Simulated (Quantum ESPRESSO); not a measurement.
**Near-edge structure at the Be K edge of Be2B (Fm-3m)**

Aim: the near-edge shape at the Be K edge of Be2B (Fm-3m), and what the core hole does to it.

Main program and level: Quantum ESPRESSO 7.5; X-ray absorption near-edge structure, plane-wave PAW LDA, one-electron final states by a Lanczos continued fraction.

### 1. The structure

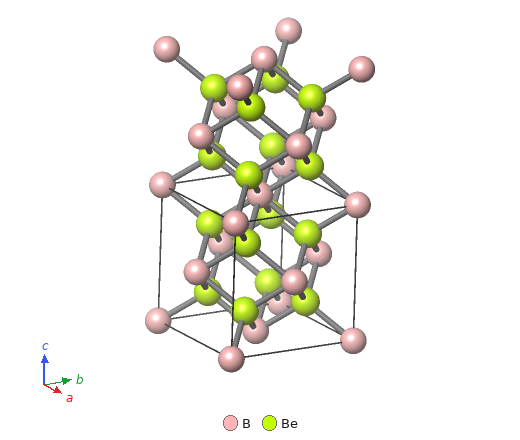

The cell as given, slightly off an axis (boron pink, beryllium green). 1×1×2 cells are drawn. This picture shows the conventional cell, with its axes. Some periodic images of atoms are drawn too.

### 2. The field without a hole

The ground state comes first: it tells whether the system has a gap, which decides how the excited electron is treated.

File scf.in:

```
&control
   calculation='scf', prefix='x', pseudo_dir='../pp', outdir='tmp', tprnfor=.true.
/
&system
   ibrav=0, nat=3, ntyp=3, nbnd=8
   ecutwfc=43, ecutrho=350
   occupations='smearing', smearing='mv', degauss=0.015
/
&electrons
   conv_thr=3.0e-08, electron_maxstep=120
   mixing_beta=0.5
/
ATOMIC_SPECIES
B 1.0 B.lda-n-kjpaw.UPF
Be3 1.0 Be.lda-n-kjpaw.UPF
Be 1.0 Be.lda-n-kjpaw.UPF
CELL_PARAMETERS angstrom
  0.00000000 2.33500000 2.33500000
  2.33500000 0.00000000 2.33500000
  2.33500000 2.33500000 0.00000000
ATOMIC_POSITIONS crystal
B    0.00000000 0.00000000 0.00000000
Be3  0.75000000 0.75000000 0.75000000
Be   0.25000000 0.25000000 0.25000000
K_POINTS automatic
10 10 10 0 0 0
```

File B.lda-n-kjpaw.ld1.in:

```
&input
   title='B', zed=5., rel=1, iswitch=3, dft='PZ',
   config='[He] 2s2 2p1'
/
&inputp
   file_pseudopw='B.lda-n-kjpaw.UPF', author='',
   lpaw=.true.,
   pseudotype=3,
   lloc=-1,
   rcloc=1.2,
   which_augfun='PSQ',
   rmatch_augfun_nc=.true.,
   nlcc=.true.,
   new_core_ps=.true.,
   rcore=0.9,
   tm=.true.,
   lgipaw_reconstruction=.true., use_paw_as_gipaw=.true.
/
4
2S  1  0  2.00  0.00  1.00  1.20  0.0
2S  1  0  0.00  3.00  1.00  1.20  0.0
2P  2  1  1.00  0.00  1.00  1.40  0.0
2P  2  1  0.00  1.50  1.00  1.40  0.0
```

File Be.lda-n-kjpaw.ld1.in:

```
&input
   title='Be', zed=4., rel=1, iswitch=3, dft='PZ',
   config='[He] 2s2 2p0'
/
&inputp
   file_pseudopw='Be.lda-n-kjpaw.UPF', author='',
   lpaw=.true.,
   pseudotype=3,
   lloc=-1,
   rcloc=0.9,
   which_augfun='PSQ',
   rmatch_augfun_nc=.true.,
   nlcc=.true.,
   new_core_ps=.true.,
   rcore=1.2,
   tm=.true.,
   lgipaw_reconstruction=.true., use_paw_as_gipaw=.true.
/
4
2S  1  0  2.00  0.00  1.40  1.80  0.0
2S  2  0  0.00  6.50  1.40  1.80  0.0
2P  2  1  0.00  0.00  1.70  1.80  0.0
2P  2  1  0.00  6.30  1.70  1.80  0.0
```

Run with:

```bash
$ OMP_NUM_THREADS=1 mpirun --oversubscribe --bind-to none -np 4 pw.x -nk 4 -in scf.in > scf.out
```

Output:

```text
     [... banner and references ...]
using ibrav=0 with symmetry is DISCOURAGED, use correct ibrav instead

     G-vector sticks info
     --------------------

     Using Slab Decomposition

     bravais-lattice index     =            0
     lattice parameter (alat)  =       6.2402  a.u.
     unit-cell volume          =     171.8254 (a.u.)^3
     number of atoms/cell      =            3
     number of atomic types    =            3
     number of electrons       =         7.00
     number of Kohn-Sham states=            8
     kinetic-energy cutoff     =      43.0000  Ry
     charge density cutoff     =     350.0000  Ry
     scf convergence threshold =      3.0E-08
     mixing beta               =       0.5000
     number of iterations used =            8  plain     mixing
     Exchange-correlation= SLA  PZ   NOGX NOGC
                           (   1   1   0   0   0   0   0)

     celldm(1)=   6.240232  celldm(2)=   0.000000  celldm(3)=   0.000000
     celldm(4)=   0.000000  celldm(5)=   0.000000  celldm(6)=   0.000000

     crystal axes: (cart. coord. in units of alat)
               a(1) = (   0.000000   0.707107   0.707107 )
               a(2) = (   0.707107   0.000000   0.707107 )
               a(3) = (   0.707107   0.707107   0.000000 )

     reciprocal axes: (cart. coord. in units 2 pi/alat)
               b(1) = ( -0.707107  0.707107  0.707107 )
               b(2) = (  0.707107 -0.707107  0.707107 )
               b(3) = (  0.707107  0.707107 -0.707107 )

     ../pp/B.lda-n-kjpaw.UPF
     Pseudo is Projector augmented-wave + core cor, Zval =  3.0
     Shape of augmentation charge: PSQ
     Using radial grid of 1059 points,  4 beta functions with:
                l(1) =   0
                l(2) =   0
                l(3) =   1
                l(4) =   1
     Q(r) pseudized with 0 coefficients

     PseudoPot. #2 for Be:     Pseudo is Projector augmented-wave + core cor, Zval =  2.0

     PseudoPot. #3 for Be:     Pseudo is Projector augmented-wave + core cor, Zval =  2.0

     atomic species   valence    mass     pseudopotential
     B                 3.00     1.00000     B ( 1.00)
     Be3               2.00     1.00000     Be( 1.00)
     Be                2.00     1.00000     Be( 1.00)

     24 Sym. Ops. (no inversion) found

   Cartesian axes

     site n.     atom                  positions (alat units)
         1        B      tau(   1) = (   0.0000000   0.0000000   0.0000000  )
         2        Be3    tau(   2) = (   1.0606602   1.0606602   1.0606602  )
         3        Be     tau(   3) = (   0.3535534   0.3535534   0.3535534  )

     number of k points=    47  Marzari-Vanderbilt smearing, width (Ry)=  0.0150
                       cart. coord. in units 2pi/alat
        k(    1) = (   0.0000000   0.0000000   0.0000000), wk =   0.0020000
        k(    2) = (   0.0707107   0.0707107  -0.0707107), wk =   0.0160000
        k(    3) = (   0.1414214   0.1414214  -0.1414214), wk =   0.0160000
        k(    4) = (   0.2121320   0.2121320  -0.2121320), wk =   0.0160000
        k(    5) = (   0.2828427   0.2828427  -0.2828427), wk =   0.0160000
[...]
k(   45) = (  -0.1414214  -0.4242641   0.7071068), wk =   0.0480000
        k(   46) = (  -0.0707107  -0.3535534   0.6363961), wk =   0.0480000
        k(   47) = (  -0.7071068   0.2828427   0.0000000), wk =   0.0240000

     Dense  grid:    18907 G-vectors     FFT dimensions: (  40,  40,  40)

     Smooth grid:     6567 G-vectors     FFT dimensions: (  27,  27,  27)

     Initial potential from superposition of free atoms

     starting charge       6.9995, renormalised to       7.0000
     Starting wfcs are   12 randomized atomic wfcs
     Checking if some PAW data can be deallocated...

     per-process dynamical memory:    21.5 Mb

     Self-consistent Calculation

     iteration #  1     ecut=    43.00 Ry     beta= 0.50
     Davidson diagonalization with overlap
[...]
total energy              =     -23.85148672 Ry
     estimated scf accuracy    <       0.00000058 Ry

     iteration # 10     ecut=    43.00 Ry     beta= 0.50
     Davidson diagonalization with overlap
     ethr =  8.35E-09,  avg # of iterations =  1.9

     total energy              =     -23.85148690 Ry
     estimated scf accuracy    <       0.00000014 Ry

     iteration # 11     ecut=    43.00 Ry     beta= 0.50
     Davidson diagonalization with overlap
     ethr =  1.98E-09,  avg # of iterations =  1.1

     End of self-consistent calculation

          k = 0.0000 0.0000 0.0000 (   869 PWs)   bands (ev):

    -4.8058   8.7188   8.7188   8.7188  10.3457  10.3457  10.3457  16.2188

          k = 0.0707 0.0707-0.0707 (   830 PWs)   bands (ev):

    -4.6547   7.1304   8.2249   8.2249  10.9412  10.9413  11.5995  16.1767

          k = 0.1414 0.1414-0.1414 (   812 PWs)   bands (ev):

    -4.2031   4.9072   7.5276   7.5276  11.6773  11.6773  12.8815  16.1958

          k = 0.2121 0.2121-0.2121 (   827 PWs)   bands (ev):

    -3.4588   2.7838   7.0103   7.0103  11.7193  11.7193  13.6889  16.3326

          k = 0.2828 0.2828-0.2828 (   820 PWs)   bands (ev):

    -2.4604   0.9260   6.7108   6.7108  11.3963  11.3963  14.1295  16.4958

          k =-0.3536-0.3536 0.3536 (   832 PWs)   bands (ev):

[...]
k = 0.1414-0.0000 0.0000 (   825 PWs)   bands (ev):

[...]
k = 0.2121 0.0707-0.0707 (   826 PWs)   bands (ev):

[...]
k =-0.2828-0.4243 0.4243 (   819 PWs)   bands (ev):

[...]
k =-0.2121-0.3536 0.3536 (   819 PWs)   bands (ev):

[...]
k =-0.1414-0.2828 0.2828 (   820 PWs)   bands (ev):

[...]
k =-0.0707-0.2121 0.2121 (   826 PWs)   bands (ev):

[...]
k = 0.0000-0.1414 0.1414 (   829 PWs)   bands (ev):

[...]
k = 0.2828-0.0000 0.0000 (   829 PWs)   bands (ev):

[...]
k = 0.0000-0.2828 0.2828 (   813 PWs)   bands (ev):

[...]
k = 0.4950 0.0707-0.0707 (   819 PWs)   bands (ev):

[...]
k = 0.5657-0.0000 0.0000 (   806 PWs)   bands (ev):

[...]
k = 0.0000-0.5657 0.5657 (   810 PWs)   bands (ev):

[...]
k =-0.7071 0.0000 0.0000 (   790 PWs)   bands (ev):

[...]
k = 0.2828 0.1414 0.0000 (   830 PWs)   bands (ev):

[...]
k = 0.3536 0.2121-0.0707 (   824 PWs)   bands (ev):

[...]
k = 0.4243 0.1414-0.0000 (   822 PWs)   bands (ev):

[...]
k = 0.0000-0.2828 0.4243 (   818 PWs)   bands (ev):

[...]
k =-0.0000-0.4243 0.5657 (   815 PWs)   bands (ev):

[...]
k =-0.7071 0.1414 0.0000 (   804 PWs)   bands (ev):

[...]
k =-0.1414-0.4243 0.7071 (   828 PWs)   bands (ev):

    -1.0737   1.8968   2.8897   3.7331  12.7453  13.4733  14.5238  18.7066

          k =-0.0707-0.3536 0.6364 (   812 PWs)   bands (ev):

    -0.4880   1.4108   2.7570   3.2725  12.9068  14.1558  15.3817  16.2409

          k =-0.7071 0.2828 0.0000 (   812 PWs)   bands (ev):

    -0.3207   2.0385   2.3346   2.6938  12.6732  13.5660  16.0162  16.3166

     the Fermi energy is     6.0270 ev

!    total energy              =     -23.85148689 Ry
     total all-electron energy =      -107.650651 Ry
     estimated scf accuracy    <       0.00000002 Ry
     smearing contrib. (-TS)   =       0.00013054 Ry
     internal energy E=F+TS    =     -23.85161744 Ry

     The total energy is F=E-TS. E is the sum of the following terms:
     one-electron contribution =       6.05082317 Ry
     hartree contribution      =       0.59448990 Ry
     xc contribution           =      -6.11851599 Ry
     ewald contribution        =     -12.00076256 Ry
     one-center paw contrib.   =     -12.37765196 Ry

     convergence has been achieved in  11 iterations

     Forces acting on atoms (cartesian axes, Ry/au):

     atom    1 type  1   force =    -0.00000000    0.00000000    0.00000000
     atom    2 type  2   force =     0.00000000    0.00000000    0.00000000
     atom    3 type  3   force =    -0.00000000    0.00000000   -0.00000000

     Total force =     0.000000     Total SCF correction =     0.000000

     XML data file, charge density, pseudopotentials, collected wavefunctions

=------------------------------------------------------------------------------=
   JOB DONE.
=------------------------------------------------------------------------------=
```

Run time: 3.7 s. Hardware: 4 MPI ranks of AMD EPYC 7R43, shared host; peak memory 0.06 GiB.

Absorbing atoms carry a label of their own (element plus a letter or digit), as the spectrum program needs them as separate species.

The mesh shows no gap, so the system is treated as a metal and the core electron is put at the Fermi level (neutral cell).

### 3. Spectrum without a core hole, Be atom 2

Without a hole the spectrum is the empty density of states of the right symmetry on the absorber, weighted by matrix elements. It needs only the small cell and serves as the baseline.

The absorber has 4 B at 2.02 Å and 6 Be at 2.33 Å (10-fold, site symmetry -43m).

File xspectra.in:

```
&input_xspectra
   calculation='xanes_dipole', edge='K'
   prefix='x', outdir='tmp', xiabs=2, xe0=6.027
   xonly_plot=.false., x_save_file='xanes.sav'
   xniter=3000, xcheck_conv=20, xerror=0.005
   xcoordcrys=.false., xepsilon(1)=1, xepsilon(2)=0, xepsilon(3)=0
/
&plot
   xnepoint=413, xemin=-10, xemax=45, terminator=.true., cut_occ_states=.true.
   xgamma=0.4
/
&pseudos
   filecore='../Be.wfc'
/
&cut_occ
   cut_desmooth=0.1, cut_stepl=0.05, cut_stepu=0.05, cut_ierror=1e-5
/
11 11 11 0 0 0
```

Run with:

```bash
$ OMP_NUM_THREADS=1 mpirun --oversubscribe --bind-to none -np 4 xspectra.x -nk 4 -in xspectra.in > xspectra.out
```

Output:

```text
     [... banner and references ...]
Reading input_file

     calculation: xanes_dipole

     xepsilon  [cartesian coordinates]:   1.000000   0.000000   0.000000

     xonly_plot: FALSE
        => complete calculation: Lanczos + spectrum plot

     filecore (core-wavefunction file): ../Be.wfc

     main plot parameters:
        cut_occ_states: TRUE
        gamma_mode:  constant
        -> using xgamma [eV]:  0.40
        xemin [eV]: -10.00
        xemax [eV]:  45.00
        xnepoint:  413
        xe0 [eV]:   6.027000 (energy zero read in input file)

[...]
Results of STEP 1 successfully written in x_save_file
     x_save_file name:
     ->  xanes.sav
     x_save_file version:  2

     ... End STEP 1 ...

     ... Begin STEP 2 ...

     The spectrum is calculated using the following parameters:
        xe0 [eV]:    6.0270
        the occupied states are elimintate from the spectrum
        xemin [eV]: -10.00
        xemax [eV]:  45.00
        xnepoint:  413
        constant broadening parameter [eV]:    0.400
        Core level energy [eV]:  -111.5
         (from electron binding energy of neutral atoms in X-ray data booklet)

     Cross-section successfully written in xanes.dat

     ... End STEP 2 ...

                                END JOB XSpectra
```

Wall time 34 s (4 MPI ranks); peak memory 0.13 GiB; 2.2 min of CPU time.

The Be K spectrum, Be atom 2, no core hole (energy from the energy zero of the input (xe0, at the border of filled and empty states); intensity scaled to a mean of 1 over the first 20 eV; the points at xe0, where the cut of filled states can leave a spike, are interpolated):

```csv
E (eV),intensity
-2.0,0.03
-0.5,0.08
1.0,0.22
2.5,0.10
4.0,0.21
5.5,1.05
7.0,0.89
8.5,0.84
10.0,0.88
11.5,1.09
13.0,1.08
14.5,1.52
16.0,1.95
17.5,2.33
19.0,0.91
20.5,1.10
22.0,0.65
23.5,0.69
25.0,0.84
26.5,0.56
28.0,0.40
29.5,0.60
31.0,0.55
```

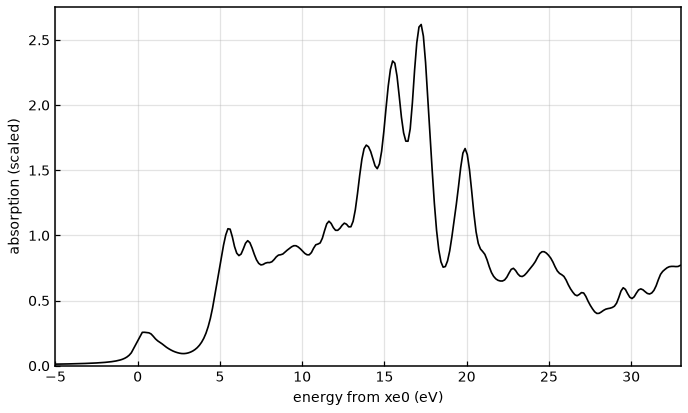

The Be K edge, Be atom 2, no core hole: main maxima at 13.9, 15.5 and 17.2 eV.

Main maxima below 24 eV (height): 0.4 eV (0.26), 5.5 eV (1.05), 11.6 eV (1.11), 13.9 eV (1.69), 15.5 eV (2.34), 17.2 eV (2.62) and 19.9 eV (1.67). A K edge sees empty p states on the absorber.

### 4. Another broadening

The final state's lifetime shortens with energy, so measured features broaden above the edge; the saved Lanczos coefficients are redrawn with a width that grows.

File xspectra_plot.in:

```
&input_xspectra
   calculation='xanes_dipole', edge='K'
   prefix='x', outdir='tmp', xiabs=2, xe0=6.027
   xonly_plot=.true., x_save_file='xanes.sav'
   xniter=3000, xcheck_conv=20, xerror=0.005
   xcoordcrys=.false., xepsilon(1)=1, xepsilon(2)=0, xepsilon(3)=0
/
&plot
   xnepoint=413, xemin=-10, xemax=45, terminator=.true., cut_occ_states=.true.
   gamma_mode='variable', gamma_energy(1)=4, gamma_energy(2)=25, gamma_value(1)=0.3, gamma_value(2)=2.5
/
&pseudos
   filecore='../Be.wfc'
/
&cut_occ
   cut_desmooth=0.1, cut_stepl=0.05, cut_stepu=0.05, cut_ierror=1e-5
/
11 11 11 0 0 0
```

Run with:

```bash
$ OMP_NUM_THREADS=1 xspectra.x -in xspectra_plot.in > xspectra_plot.out
```

Output:

```text
     [... banner and references ...]
Reading input_file
     -------------------------------------------------------------------------

     calculation: xanes_dipole

     xonly_plot: TRUE
        => only the spectrum plot

     main plot parameters:
        cut_occ_states: TRUE
        gamma_mode:  variable
        -> first, constant up to point ( 4.00, 0.30) [eV]
        -> then, linear up to point (25.00, 2.50) [eV]
        -> finally, constant up to xemax
        xemin [eV]: -10.00
        xemax [eV]:  45.00
        xnepoint:  413
[...]
xemin [eV]: -10.00
        xemax [eV]:  45.00
        xnepoint:  413
        energy-dependent broadening parameter:
         -> first, constant up to point ( 4.00, 0.30) [eV]
         -> then, linear up to point (25.00, 2.50) [eV]
         -> finally, constant up to xemax
        Core level energy [eV]:  -111.5
         (from electron binding energy of neutral atoms in X-ray data booklet)

     Cross-section successfully written in xanes.dat

     -------------------------------------------------------------------------
                                END JOB XSpectra
     -------------------------------------------------------------------------
[key lines of the parts left out:]
Fermi level [eV]:   6.3052
```

Elapsed: 13 s, on 1 MPI rank; peak memory 0.13 GiB.

With a Lorentzian half width 0.3 eV up to 4 eV, rising linearly to 2.5 eV at 25 eV, the maxima are 0.3 eV (0.31), 5.5 eV (1.09), 6.7 eV (0.97) and 15.9 eV (1.79).

### 5. Supercell without a hole, the energy reference

The photon energy needs a difference of total energies, so the cell and mesh of the coming hole run are first run without a hole.

File scf.in:

```
&control
   calculation='scf', prefix='x', pseudo_dir='../pp', outdir='tmp', tprnfor=.true.
/
&system
   ibrav=0, nat=18, ntyp=2, nbnd=26
   ecutwfc=43, ecutrho=350
   occupations='smearing', smearing='mv', degauss=0.015
/
&electrons
   conv_thr=1.8e-07, electron_maxstep=120
   mixing_beta=0.5
/
ATOMIC_SPECIES
B 1.0 B.lda-n-kjpaw.UPF
Be 1.0 Be.lda-n-kjpaw.UPF
CELL_PARAMETERS angstrom
  2.33500000 4.67000000 2.33500000
  4.67000000 -2.33500000 -2.33500000
  -2.33500000 4.67000000 -2.33500000
ATOMIC_POSITIONS crystal
B    0.00000000 0.00000000 0.00000000
B    0.50000000 0.33333333 0.16666667
B    0.00000000 0.66666667 0.33333333
B    0.00000000 0.33333333 0.66666667
B    0.50000000 0.66666667 0.83333333
B    0.50000000 0.00000000 0.50000000
Be   0.12500000 0.00000000 0.62500000
Be   0.62500000 0.33333333 0.79166667
Be   0.12500000 0.66666667 0.95833333
Be   0.12500000 0.33333333 0.29166667
Be   0.62500000 0.66666667 0.45833333
Be   0.62500000 0.00000000 0.12500000
Be   0.37500000 0.00000000 0.87500000
Be   0.87500000 0.33333333 0.04166667
Be   0.37500000 0.66666667 0.20833333
Be   0.37500000 0.33333333 0.54166667
Be   0.87500000 0.66666667 0.70833333
Be   0.87500000 0.00000000 0.37500000
K_POINTS automatic
5 5 5 0 0 0
```

Run with:

```bash
$ OMP_NUM_THREADS=1 mpirun --oversubscribe --bind-to none -np 4 pw.x -nk 4 -in scf.in > scf.out
```

Output:

```text
     [... banner and references ...]
[banner, memory and clock lines left out]
Found identity + ( -0.5000  0.3333  0.1667) symmetry
     This is a supercell, fractional translations are disabled
     using ibrav=0 with symmetry is DISCOURAGED, use correct ibrav instead

     G-vector sticks info

     bravais-lattice index     =            0
     lattice parameter (alat)  =      10.8084  a.u.
     unit-cell volume          =    1030.9521 (a.u.)^3
[...]
atom    1 type  1   force =     0.00000000    0.00000000    0.00000000
     atom    2 type  1   force =    -0.00000018   -0.00000000    0.00000018
     atom    3 type  1   force =     0.00000027    0.00000000   -0.00000027
[...]
atom   17 type  2   force =     0.00004953   -0.00100655    0.00004927
     atom   18 type  2   force =     0.00004906   -0.00100690    0.00004906

     Total force =     0.003496     Total SCF correction =     0.000003

     XML data file, charge density, pseudopotentials, collected wavefunctions
[key lines of the parts left out:]
!    total energy              =    -143.11031136 Ry
the Fermi energy is     6.0229 ev
convergence has been achieved in  15 iterations
```

Wall time 55 s (4 MPI ranks); peak memory 0.15 GiB.

Reference energy: -8787.989 eV with the cores included.

(Part 1 of 3 ends here.)

[Banner, clock and machine lines of the logs are left out without a mark of their own.]

[Logs are printed without paths, hosts, clocks, repeated set-up lines and the standing remarks that a program may print on its own settings, such as how far it seeks lower states.]

[Hosts, paths, dates, database ids (printed as entryN), source tags and the programs' standing remarks are cut or masked in the printed files.]

[Lists of maxima count a maximum above −3 eV only where it reaches 4 % of the highest in the window and stands out from its surroundings by 2 % of it (1.5 % where it reaches 55 %); shoulders and weaker maxima are passed over, and of the rest the first, up to two pre-edge ones and the few strongest are named.]
